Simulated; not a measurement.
# C (Fd-3m): NVH, q = −1, part 2 of 2

Wanted: the geometry of NVH at charge −1 in C (Fd-3m), and the states that it brings. We take a cell of 64 host atoms with 1 site emptied, 1 N put on a site of the host and 1 H added.

Plane-wave PAW DFT, r2SCAN; relaxation and single points of a defect supercell at fixed charge in a uniform background.

So far: Set-up; Geometry, r2SCAN.

## 2. Geometry, r2SCAN (continued)

Level of this step: plane-wave PAW DFT, r2SCAN; relaxation of all atoms of a defect supercell at fixed charge in a uniform background.

The steps of the relaxation:

```csv
step,energy less that of the first step (eV),largest force component (eV/Å)
1,0.0000,5.0640
2,-4.3774,2.0806
3,-5.3949,0.3704
4,-5.3126,0.6996
5,-5.4278,0.0240
6,-5.4279,0.0057
```

Relaxation step 4 was tried and not accepted.

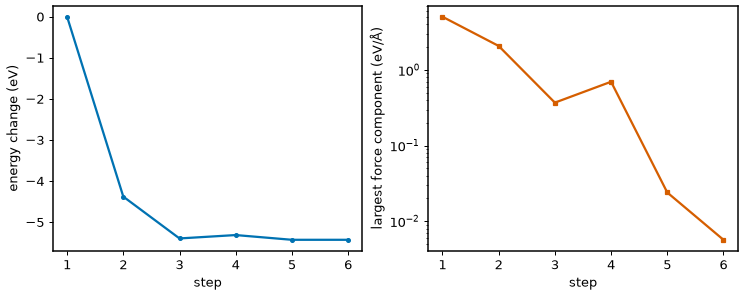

Energy and largest force along the relaxation.

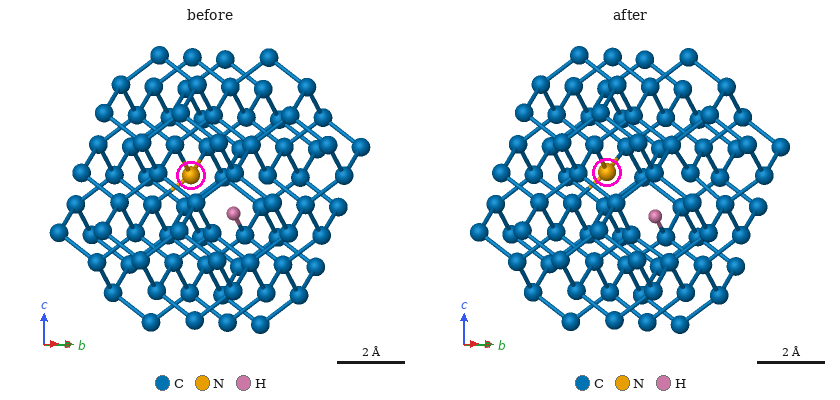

Before and after: the atoms that start within 5 Å of the centre. N16, which moves most, is ringed if it is among them.

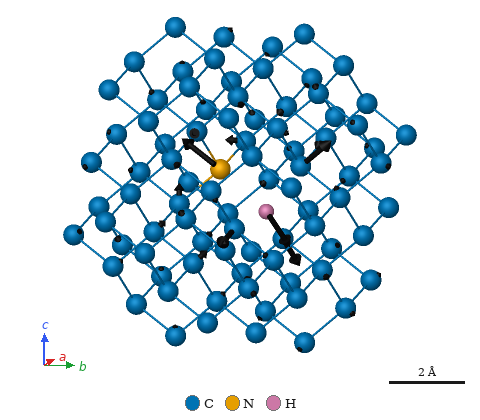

Displacements in the relaxation from the typed sites near the centre, exaggerated, the mean shift taken out; the longest in the cell stands for 0.16 Å.

The atoms that moved most (Å, from the sites as typed, ahead of the random displacement, the mean shift of all atoms taken out):

```csv
atom,dx,dy,dz,length
N16,-0.093,-0.091,0.091,0.158
H64,-0.074,0.091,-0.090,0.148
C38,0.096,-0.063,-0.060,0.130
C60,0.096,0.060,0.063,0.129
C23,-0.063,0.062,-0.062,0.108
C27,-0.001,-0.041,0.001,0.041
C12,-0.001,-0.001,0.041,0.041
C42,-0.038,0.002,-0.002,0.038
```

The largest force component ends at 0.0057 eV/Å, within the tolerance of 0.01 eV/Å. The energy fell by 5.43 eV, counted from the randomly displaced start.

Neighbours of the ideal centre at the end:

```csv
atom,distance (Å)
N16,0.926
H64,1.127
C42,1.923
C12,1.929
C27,1.936
C23,2.045
C38,2.058
C60,2.066
```

Neighbours of the added atoms: H64: C23 1.06, C60 1.94, C38 1.94 Å.

## 3. Single point on the relaxed structure

Defect states can disperse in a cell of this size, so the energy is taken again at a 2×2×2 shifted mesh, on the relaxed structure. This run also reports how far each state near the gap is spread, and the spin density at the nuclei.

The sampling is now a 2×2×2 shifted mesh.

qm1_M1.point/input.yaml reads:

```yaml
crystal:
  checkpoint: "../qm1_M1.relax_smeared.run"
  host: checkpoint
total_charge: -1
basis:
  ecutwfc: 500
  xc_grid: 2
hamiltonian:
  xc: r2scan
kpoints:
  mp_grid: { grid: [2, 2, 2], shift: [0.5, 0.5, 0.5] }
magnetization:
  spin_polarized: true
  initial_magnetization: 1
  spin_locking: { lock_magnetization: hard }
scf:
  occupations: { method: fermi_dirac, width: 0.01 }
  max_iter: 100
output:
  forces: true
  eigenvalues: true
  charged_corrections:
    epsilon: 5.88
    static_epsilon: 5.88
    defect_position: [0.4375, 0.4375, 0.5625]
  eigenstates: { localisation: true }
  populations: true
  efg: {}
  band_densities: [{ bands: [v1, v1] }, { bands: [c1, c1] }]
  write_density: true
  write_potential: true
  volumetric_format: npy
checkpoint:
  read: "../qm1_M1.relax_smeared.run"
  write: "../qm1_M1.point.run"
  compress: false
  write_wavefunctions: false
  write_every: 100000
```

On the command line:

```sh
$ dft run input.yaml --threads 4 --pin off --max-ram 9420MiB --backend cpu --events-out ev --progress --plain --runs-dir out
```

Numbers of over 12 decimals in the logs are rounded to 6 here.

What it wrote:

```text
[...]
crystal.checkpoint: the structure is that of <dir>, a `relax` run, at its step 6: its result, under r2scan at a charge of -1 e; 64 atoms read, 0 with a starting moment; crystal.structure_sha256 for this input is
[...]
Crystal: 64 atoms, lattice volume = 360.997 Å³
Basis set: ecut = 500 eV, 9093 PW (Γ), exchange–correlation on 108×108×108 points (8 copies of the dense FFT grid, shifted against one another)
Bands: 192, of which v1, the nominal top of the filled ones, is band 128 counted from 1 (127 counted from 0)
Symmetry: 1 space group operations
[...]
k-points: 4 of 8 (time reversal used)
[...]
Stability of the state it starts from, as read at its close in the collinear treatment: not read, because the mixer in use, unlike msr1, does not test its closes by its own steps (another_mixer); its run was given moments
Starting moments: Σ|m| = 1 μB on 64 of 64 sites; this step starts from the density that it was given
[...]
SCF iter  11: F=-15977.488111 eV  HF=-15977.488111 eV  |F-HF|=2.91e-9  |Δ(HF+E_count)|=   9.26e-9  Δρ=1.07e-6 (↑7.20e-7 ↓1.07e-6)  dr2=1.14e-8  dr2_τ=8.05e-11  dr2_m=3.67e-10  M=1.000 μB ∫|m|=1.228 μB  ethr=4.83e-12  ⟨swp⟩=7.8  Hψ=6569  notcnv=0
SCF 1 converged in 11 iterations: F = -15977.488111 eV  dr2 = 1.14e-8
[...]
this state was not tested for a lower state beside it, because the mixer in use, unlike msr1, does not test its closes by its own steps (another_mixer; see scf.mixing.algorithm and scf.lower_state_search)
SCF converged after 11 iterations
Magnetization: 1.0000 μB (128.0000 up, 127.0000 down)
Absolute magnetization: 1.2283 μB (∫|ρ↑−ρ↓|, with the PAW one-centre terms)
[...]
Per-site moments (μB) at R_I (Å): [(-0.000238946, 0.636402), (-0.00129874, 0.634762), (-0.00065348, 0.633860), [... 61 left out ...]
Free energy (F): -15977.488111 eV
[...]
Internal energy: -15977.488111 eV  (E = F + TS)
E sigma→0 (E₀):  -15977.488111 eV
Fermi energy:    15.298008 (↑ 16.505119, ↓ 15.262966) eV
[...]
--- Forces (eV/Å), atoms counted from 1 ---
  atom   1  C      0.00847958    -0.00121557     0.00174113
  atom   2  C      0.02266198     0.01731358     0.01907077
  [... 4 atoms left out ...]
  atom   7  C     -0.05657557     0.04339614    -0.04108589
  [... 4 atoms left out ...]
  atom  12  C     -0.01159931    -0.03975792    -0.03902832
  [... 3 atoms left out ...]
  atom  16  N      0.31086300     0.27938148    -0.27781102
  [... 6 atoms left out ...]
  atom  23  C     -0.13297614     0.02342863    -0.01894578
  [... 3 atoms left out ...]
  atom  27  C     -0.01240059     0.03911023     0.03996074
  [... 6 atoms left out ...]
  atom  34  C      0.02772418    -0.16204708    -0.16978489
  [... 3 atoms left out ...]
  atom  38  C     -0.23342113     0.41000555     0.45306830
  [... 3 atoms left out ...]
  atom  42  C      0.06915638    -0.04366154     0.04166478
  [... 17 atoms left out ...]
  atom  60  C     -0.23318582    -0.44984069    -0.40710005
  [... 3 atoms left out ...]
  atom  64  H      0.27801426    -0.22487779     0.22160982
  max |Σ_I F_I| component: 3.60e-3 eV/Å
--- PAW observables at the nuclei: V_zz in 10²¹ V/m², potentials from the cell's mean, atoms counted from 1 ---
  [... 12 lines on atoms farther from the defect left out ...]
  atom   7  C  V_zz =    -0.382767   η = 0.9153   by run symmetry: allowed
            electrostatic potential = -418.595539 V   contact ρ = 864.202591 e/Å³   contact ρ_s (e/Å³): all electrons +0.031645, valence +0.035469
  [... 8 lines on atoms farther from the defect left out ...]
  atom  12  C  V_zz =    +1.836401   η = 0.0516   by run symmetry: allowed
[...]
atom  16  N  V_zz =   -14.529884   η = 0.0051   by run symmetry: allowed
[...]
atom  23  C  V_zz =    -3.341974   η = 0.0080   by run symmetry: allowed
[...]
atom  27  C  V_zz =    +1.836376   η = 0.0514   by run symmetry: allowed
[...]
atom  34  C  V_zz =    -0.981302   η = 0.2708   by run symmetry: allowed
[...]
atom  38  C  V_zz =    -3.338039   η = 0.0965   by run symmetry: allowed
[...]
atom  42  C  V_zz =    +1.854322   η = 0.0501   by run symmetry: allowed
[...]
atom  60  C  V_zz =    -3.344215   η = 0.0965   by run symmetry: allowed
[...]
atom  64  H  V_zz =    +2.488339   η = 0.0271   by run symmetry: allowed
[...]
--- Charged-cell corrections in eV (Makov–Payne, q = -1.000 e, ε = 5.880) ---
[...]
E_corr1          = +0.487920  (monopole, q²α_M/2εL)
[...]
--- Band table (eV; the first three rows and the last of 8) ---
[...]
[... further k-points left out ...]
--- Löwdin populations: 64 sites ---
  site symbol       q [e]    m [muB]
     0      C      3.9975    -0.0006
     1      C      3.9970    -0.0023
  [... 4 atoms left out ...]
     6      C      3.9930     0.0060
  [... 4 atoms left out ...]
    11      C      3.8946     0.0009
  [... 3 atoms left out ...]
    15      N      5.2312     0.0018
  [... 6 atoms left out ...]
    22      C      4.1814    -0.0042
  [... 3 atoms left out ...]
    26      C      3.8946     0.0009
  [... 6 atoms left out ...]
    33      C      3.9870    -0.0158
  [... 3 atoms left out ...]
    37      C      4.2054     0.4323
  [... 3 atoms left out ...]
    41      C      3.8895    -0.0013
  [... 17 atoms left out ...]
    59      C      4.2058     0.4313
  [... 3 atoms left out ...]
    63      H      0.7768    -0.0033
  spilling = 0.004183 (of n_electrons = 255.000000)
--- Band densities, each state counted as filled ---
  window                                       electrons  max residual (eV)  cut levels
  bands: [v1, v1]                    1.000000 + 1.000000             1.3e-4           0
  bands: [c1, c1]                    1.000000 + 1.000000             2.0e-4           0
```

Run time: 3 min. Hardware: 4 threads of Arm Neoverse N1, shared host; peak memory 2.3 GiB; 11 min of CPU time.

Reading the cycles: dr2 is the Hartree energy of the density residual (eV), the measure of convergence; HF is the Harris–Foulkes estimate of the energy, which meets the free energy F at convergence.

Under r2SCAN at a 2×2×2 shifted mesh the largest force component on this structure is 0.45 eV/Å, so it isn't at rest in these settings.

From eigenstates.tsv, first k-point; energies on the run's zero. The participation number counts the atoms that a state is spread over, of 64; bands count from 0.

```csv
spin,band,energy (eV),occupation,participation,largest share on,share
down,121,10.909,1.00,54.4,C44,0.03
down,122,11.071,1.00,54.8,C51,0.03
down,123,11.787,1.00,27.0,N16,0.15
down,124,12.122,1.00,56.9,C48,0.03
down,125,12.847,1.00,12.7,N16,0.26
down,126,14.721,1.00,7.7,C60,0.31
down,127,15.805,0.00,6.3,C38,0.34
down,128,18.240,0.00,54.3,C12,0.03
down,129,18.342,0.00,55.1,C11,0.03
down,130,18.433,0.00,54.2,C1,0.04
down,131,18.608,0.00,58.2,C24,0.02
up,122,11.057,1.00,54.9,C51,0.03
up,123,11.768,1.00,27.7,N16,0.15
up,124,12.047,1.00,54.2,C38,0.04
up,125,12.826,1.00,13.8,N16,0.24
up,126,13.782,1.00,6.6,C60,0.36
up,127,14.471,1.00,5.7,C38,0.38
up,128,18.228,0.00,54.2,C12,0.03
up,129,18.330,0.00,55.2,C11,0.03
up,130,18.415,0.00,54.4,C1,0.04
up,131,18.590,0.00,58.5,C24,0.02
up,132,18.681,0.00,60.7,C52,0.02
```

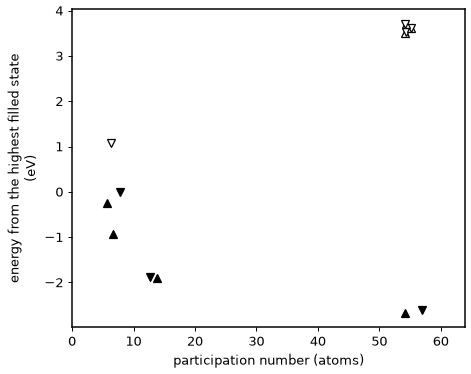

States next to the filling edge at the first k-point: energy against spread. Filled marks are occupied, open marks empty; triangles up and down are the spins.

Under r2SCAN at the first k-point of a 2×2×2 shifted mesh, the highest filled state is spin down, spread over 8 of 64 atoms, and the lowest empty one, 1.08 eV above it, is spin down, spread over 6 of 64 atoms.

Löwdin populations of the atoms near the centre, and their excess over far atoms of the same element, which can also hold differences between inequivalent host sites (the log counts sites from 0):

```csv
atom,distance from the centre (Å),electrons,excess
N16,0.93,5.231,-
H64,1.13,0.777,-
C42,1.92,3.889,-0.107
C12,1.93,3.895,-0.102
C27,1.94,3.895,-0.102
C23,2.05,4.181,0.185
C38,2.06,4.205,0.209
C60,2.07,4.206,0.209
```

The largest moments in the atoms' spheres: C38 0.19, C60 0.19, C37 0.02, C61 0.02, C40 0.01, C63 0.01 μB.

Contact couplings A = (2/3) μ0 ge μB gN μN ρs / (2S h), for each element's most abundant magnetic isotope:

```csv
atom,isotope,distance from the centre (Å),contact spin density (e/Å³),A (MHz)
C38,13C,2.06,1.05,175.2
C60,13C,2.07,1.05,175.0
C37,13C,4.05,0.176,29.4
C61,13C,4.06,0.176,29.3
C40,13C,4.44,0.128,21.2
C63,13C,4.45,0.127,21.2
C39,13C,4.06,0.125,20.8
C62,13C,4.07,0.125,20.8
C44,13C,2.63,-0.0955,-15.9
C58,13C,2.63,-0.0953,-15.9
```

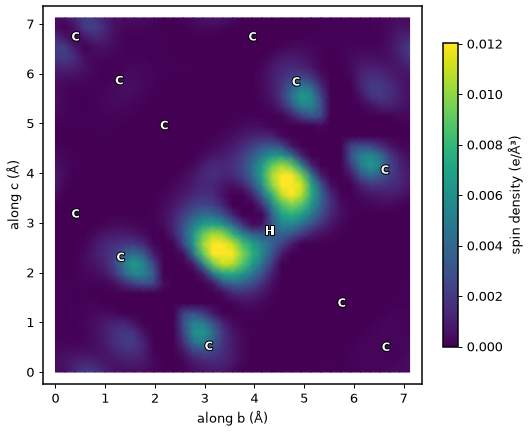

Spin density in the bc plane at fractional x = 0.438, through the centre, with atoms of C and H within 0.45 Å of it.

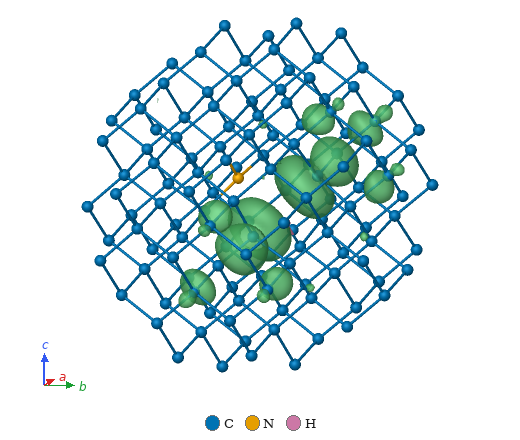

Surface of spin density = 0.013 e/Å³, which holds about 70 % of the integral of its size. Atoms within 5.5 Å of the centre are drawn. H lies hidden behind other atoms in this view.

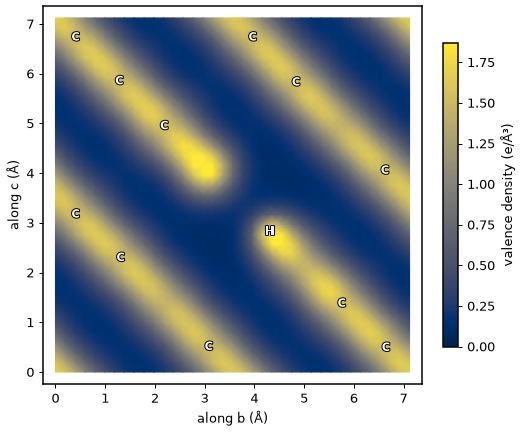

Valence density in the bc plane at fractional x = 0.438, through the centre, with atoms of C and H within 0.45 Å of it. It is the smooth field of the valence electrons, not physical close to the nuclei.

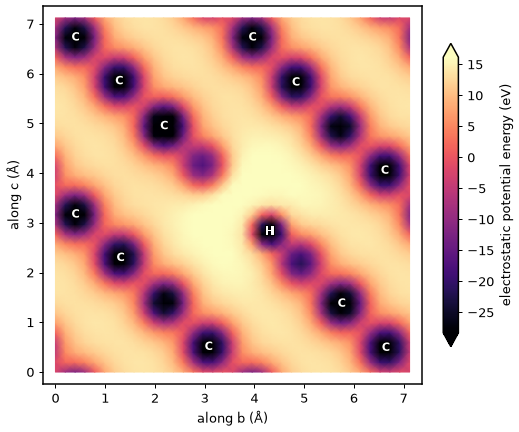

Electrostatic potential energy in the bc plane at fractional x = 0.438, through the centre, with atoms of C and H within 0.45 Å of it. With pseudopotentials it is smooth inside the atoms' cores, unlike the true potential.

From the caveats of place-levels on the r2SCAN run of this state at a 2×2×2 shifted mesh, each cut to its opening words:

- charge −1 (1 μB): it parts from the run at its places by a charge that spreads by about 1.5 Å along one vector (1.2 Å or more is wide), by its potential at epsilon 5.88, taken [...]
- charge −1 (1 μB): flagged: stability check not made

## 4. Results

```
charge                                                                 : −1
total moment                                                           : 1.00 μB, locked in the input
energy gained in the first finished relaxation of this state as set up : 5.43 eV, from the start as set up
largest displacement from the places given at the start                : 0.16 Å
atoms nearest to the centre                                            : N 0.93, H 1.13, C 1.92, C 1.93, C 1.94, C 2.05, C 2.06, C 2.07 Å
correction by place-levels, image charge and alignment (r2SCAN)        : 0.66 eV
highest filled state at the first k-point                              : spin down, spread over 8 of 64 atoms
lowest empty state at the first k-point                                : 1.08 eV above it, spin down, spread over 6 of 64 atoms
```

What this shows: At charge −1 the cell relaxes by 5.43 eV from its start (a figure that depends in part on that start) in its first finished relaxation; after the last one (r2SCAN) atoms stand up to 0.16 Å from the places given at the start; at the first k-point the highest filled state is spread over 8 of 64 atoms and the lowest empty one lies 1.08 eV above it. place-levels (r2SCAN) holds charge −1 at 1 μB, and puts (0/−1) at 1.89 eV above the valence top, with a gap of 4.36 eV. The energy fell by 5.428 eV from the randomly displaced start; against the sites as typed, N16 ends farthest off, by 0.16 Å, once the mean shift is taken out. Against a neutral run at the same places, place-levels reads the difference in charge as wide (1.49 Å where it is widest against the cell, wide from 1.23 Å); the carrier so read can be that of either run. Limits: the images are only 7.1 Å apart; r2SCAN makes the gap too small and tends to spread out bound carriers; force components of up to 0.45 eV/Å remain in a run at the final settings.

[Logs are printed without paths, hosts, clocks, repeated set-up lines and the standing remarks that a program may print on its own settings, such as how far it seeks lower states.]

[Hosts, paths, dates, database ids (printed as entryN), source tags and the programs' standing remarks are cut or masked in the printed files.]

[A defect's name tells the site on which it was built; relaxed atoms can leave that site.]

[For some hosts the program warned that the k-mesh of the response run may be too coarse for force constants and the static dielectric constant; such warnings are not shown here.]
